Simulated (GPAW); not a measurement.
# Quasiparticle gap of CsI (Pm-3m) in GPAW, part 2 of 2

Wanted: ground state, empty states, screening and self-energy for CsI (Pm-3m).

GPAW 26.7.0; LDA and many-body steps on it, plane waves. Known limits of the many-body steps: not at the basis limit; no spin-orbit coupling.

So far. Step 3 (Bands along the symmetry lines): The gap is 3.533 eV, as in the run before at this level. Step 4 (Empty states on the mesh, 4×4×4 mesh, 510 bands): On this mesh the gap is 3.533 eV.

### 5. Screening and self-energy, 4×4×4 mesh, 500 bands, screening to 175 eV

Now the one-shot GW correction: screening in the RPA, then the self-energy of the levels asked for.

This step: G0W0 on LDA, plane waves, PAW.

The input, run.py:

```python
import json
import numpy as np
from gpaw.mpi import world
from gpaw.response.g0w0 import G0W0

gw = G0W0('full.gpw',
    filename='gw',
    kpts=[0, 7],
    bands=(6, 10),
    ecut=175,
    nbands=500,
    integrate_gamma='WS',
    ppa=True)
gw.calculate()
res = {mode: {k: v for k, v in r.items() if k != 'sigma_eskwn'}
       for mode, r in gw.all_results.items()}

if world.rank == 0:
    with open('result.json', 'w') as f:
        json.dump(res, f, default=lambda x: x.tolist())
```

Started as:

```bash
$ mpirun -n 4 gpaw python run.py
```

Numbers of over 12 decimals in the logs are rounded to 6 here.

The program printed:

```text
Using integrator: PointIntegrator
FrequencyGridDescriptor(from 0.000+0.000j to 0.000+27.211j eV, 2 points)
Nonperiodic BCs:  [False False False]
Using integrator: PointIntegrator
FrequencyGridDescriptor(from 0.000+0.000j to 0.000+27.211j eV, 2 points)
Nonperiodic BCs:  [False False False]
  ___  _ _ _
 |   || | | |
 | | || | | |
 |__ ||_____|
 |___|

BZ k-points: Symmetries present (total): 48

  [... matrices ...]
64 k-points: 4 x 4 x 4 Monkhorst-Pack grid + [1/8,1/8,1/8]
10 k-points in the irreducible part of the Brillouin zone
       k-points in crystal coordinates                weights
   0:     0.00000000    0.00000000    0.00000000          1/64
   1:     0.25000000    0.00000000    0.00000000          6/64
   2:     0.25000000    0.25000000    0.00000000         12/64
   3:     0.25000000    0.25000000    0.25000000          8/64
   4:     0.50000000    0.00000000    0.00000000          3/64
   5:     0.50000000    0.25000000    0.00000000         12/64
   6:     0.50000000    0.25000000    0.25000000         12/64
   7:     0.50000000    0.50000000    0.00000000          3/64
   8:     0.50000000    0.50000000    0.25000000          6/64
   9:     0.50000000    0.50000000    0.50000000          1/64

Distributing spins, k-points and bands (1 x 2 x 4) over 4 processes
Number of blocks: 1

Quasi particle states:
k-points (IBZ indices): [0, 7]
Band range: (6, 10)
  [... matrices ...]
Computational parameters:
Plane wave cut-off: 175 eV
Number of bands: 500
Coulomb cutoff: None
Broadening: 0.1 eV

fxc modes: GW
Kernel: RPA
Using Godby-Needs plasmon-pole approximation:
  Fitting energy: i*E0, E0 = 1.000 Hartree
Summing all q:

Calculating screened Coulomb potential
No Coulomb truncation
FrequencyGridDescriptor(from 0.000+0.000j to 0.000+27.211j eV, 2 points)
Removing empty qpoint cache files...

Calculating chi0 body with:
    Ground state adapter containing:
    Number of spins: 1
    Number of kpoints: 64
    Number of irreducible kpoints: 10
    Number of completely occupied states: 8
    Number of partially occupied states: 8
    Occupied states memory: 1.6875 M / cpu

    Linear response parametrization:
    q_c: [0.0, 0.0, 0.0]
    Number of frequency points: 2
    Planewave cutoff: 175.0
    Number of bands: 500
    Number of planewaves: 485
    Broadening (eta): 1e-06
    comm.size: 4
    kncomm.size: 4
    blockcomm.size: 1

    Memory estimate of potentially large arrays:
        chi0_wGG: 7.178497 M / cpu
Integrating chi0 body.

Symmetries of q_c:
    Direct symmetries (Uq -> q): 48
    Indirect symmetries (TUq -> q): 0
In total 48 allowed symmetries.

  [... matrices ...]
10 groups of equivalent kpoints. 84.375% reduction.

Integral kind: response function
Integrating chi0 head and wings.

Symmetries of q_c:
    Direct symmetries (Uq -> q): 48
    Indirect symmetries (TUq -> q): 0
In total 48 allowed symmetries.

  [... matrices ...]
10 groups of equivalent kpoints. 84.375% reduction.

Integral kind: response function wings

Calculating chi0 body with:
    Ground state adapter containing:
    Number of spins: 1
    Number of kpoints: 64
    Number of irreducible kpoints: 10
    Number of completely occupied states: 8
    Number of partially occupied states: 8
    Occupied states memory: 1.6875 M / cpu

    Linear response parametrization:
[... the further q-points ...]

Results:
f:      Occupation numbers
eps:     KS-eigenvalues [eV]
vxc:     KS vxc [eV]
exx:     Exact exchange [eV]
sigma:   Self-energies [eV]
dsigma:  Self-energy derivatives
Z:       Renormalization factors
qp:      QP-energies [eV]

k-point 0 (0): (0.000, 0.000, 0.000)                GW
band       f     eps     vxc     exx   sigma  dsigma       Z      qp
                                                                   GW
   6   1.000   2.219 -14.524 -17.282   1.232  -0.237   0.809   0.985
   7   1.000   2.219 -14.524 -17.282   1.232  -0.237   0.809   0.985
   8   0.000   5.842  -9.478  -5.165  -3.239  -0.175   0.851   6.756
   9   0.000   6.292  -7.973  -3.794  -3.248  -0.181   0.847   7.081

k-point 1 (7): (0.500, 0.500, 0.000)                GW
band       f     eps     vxc     exx   sigma  dsigma       Z      qp
                                                                   GW
   6   1.000   1.434 -13.751 -16.819   1.423  -0.266   0.790   0.134
   7   1.000   2.310 -14.517 -17.257   1.221  -0.236   0.809   1.080
   8   0.000   6.310  -8.276  -4.037  -3.273  -0.179   0.848   7.129
   9   0.000   7.043  -9.121  -4.747  -3.298  -0.180   0.847   7.954
```

Wall time 7.6 min (4 MPI ranks of Intel Xeon 6975P-C (Granite Rapids), shared host); peak memory 1.8 GiB; 30 min of CPU time.

Numbers from this step:

- G0W0 gap on the points computed: 5.676 eV
- least direct G0W0 gap on the computed points: 5.771 eV
- Z at the valence top: 0.8089
- Z at the conduction bottom: 0.8509
- starting gap on the mesh: 3.533 eV
- k of the valence top: 0.5, 0.5, 0
- k of the conduction bottom: 0, 0, 0

The gap on the mesh goes from 3.53 eV to 5.68 eV, a correction of +2.14 eV.

Limits: finite bands, cutoff and mesh; no spin-orbit coupling. v1 is the top filled band, c1 the lowest empty one. Levels before and after the correction, in eV, zero at the valence-band top of each column:

|  | conduction bottom | valence top |
| --- | --- | --- |
| Kohn-Sham | 3.53 | 0.00 |
| G0W0 | 5.68 | 0.00 |

|  | level | energy (eV) |
| --- | --- | --- |
| Kohn-Sham | Γ v2-v1 | -0.090 |
| Kohn-Sham | Γ c1 | 3.533 |
| Kohn-Sham | Γ c2 | 3.983 |
| Kohn-Sham | (0.5 0.5 0) v2 | -0.875 |
| Kohn-Sham | (0.5 0.5 0) v1 | 0.000 |
| Kohn-Sham | (0.5 0.5 0) c1 | 4.001 |
| Kohn-Sham | (0.5 0.5 0) c2 | 4.733 |
| G0W0 | Γ v2-v1 | -0.096 |
| G0W0 | Γ c1 | 5.676 |
| G0W0 | Γ c2 | 6.000 |
| G0W0 | (0.5 0.5 0) v2 | -0.946 |
| G0W0 | (0.5 0.5 0) v1 | 0.000 |
| G0W0 | (0.5 0.5 0) c1 | 6.049 |
| G0W0 | (0.5 0.5 0) c2 | 6.874 |

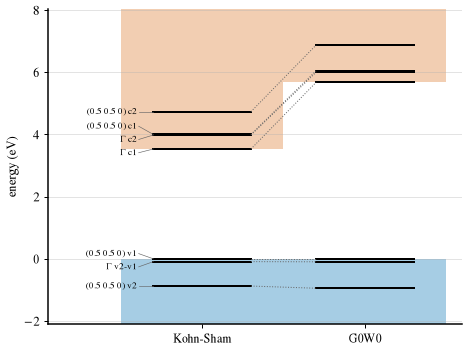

Levels before and after the correction. Shaded: valence and conduction bands.

### 6. Where the time went

Times are wall times on 4 MPI ranks of Intel Xeon 6975P-C (Granite Rapids), shared host, good to a factor of about two.

| step | time | share | memory (GiB) |
| --- | --- | --- | --- |
| ground state | 4.3 s | 1 % | 0.65 |
| bands along the symmetry lines | 5.5 s | 1 % | 0.72 |
| empty states on the mesh | 16 s | 3 % | 2.1 |
| screening and self-energy | 7.6 min | 95 % | 1.8 |

### 7. Outcome

```json
{
 "LDA gap": "3.53 eV, indirect",
 "G0W0 gap on the mesh": "5.68 eV",
 "GW settings": "4×4×4 mesh, 500 bands, screening to 175 eV, Godby-Needs plasmon pole",
 "known limits": "not at the basis limit; no spin-orbit coupling"
}
```

In words: G0W0 moves the gap on the mesh from 3.53 eV to 5.68 eV (+2.14 eV), with Z of 0.81 and 0.85 at the edges. Only 2 of the mesh's irreducible points were corrected, so a valley elsewhere could overtake. The dearest step here is «screening and self-energy». Bands and cutoff are finite, so the gap is not at the basis limit. The miss can reach some tenths of an eV and take either sign; the mesh is an error of its own. These stock PAW sets were not made for GW; the filled d or f shell of I lies in the frozen core, which bears on start and correction. In the G0W0 run levels were corrected at 2 k points alone, so a gap called «on the mesh» is the least over those, and an edge elsewhere would be missed. The many-body steps are scalar-relativistic: spin-orbit coupling is not in them.

[Paths, hosts, dates, memory and timing lines, banners, echoed tables and standing remarks are left out of the program output.]

[Logs are printed without paths, hosts, clocks, repeated set-up lines and the standing remarks that a program may print on its own settings, such as how far it seeks lower states.]

[Runs of the session that timed out or met a known fault of the program may be left out.]

[Hosts, paths, dates, database ids (printed as entryN), source tags and the programs' standing remarks are cut or masked in the printed files.]
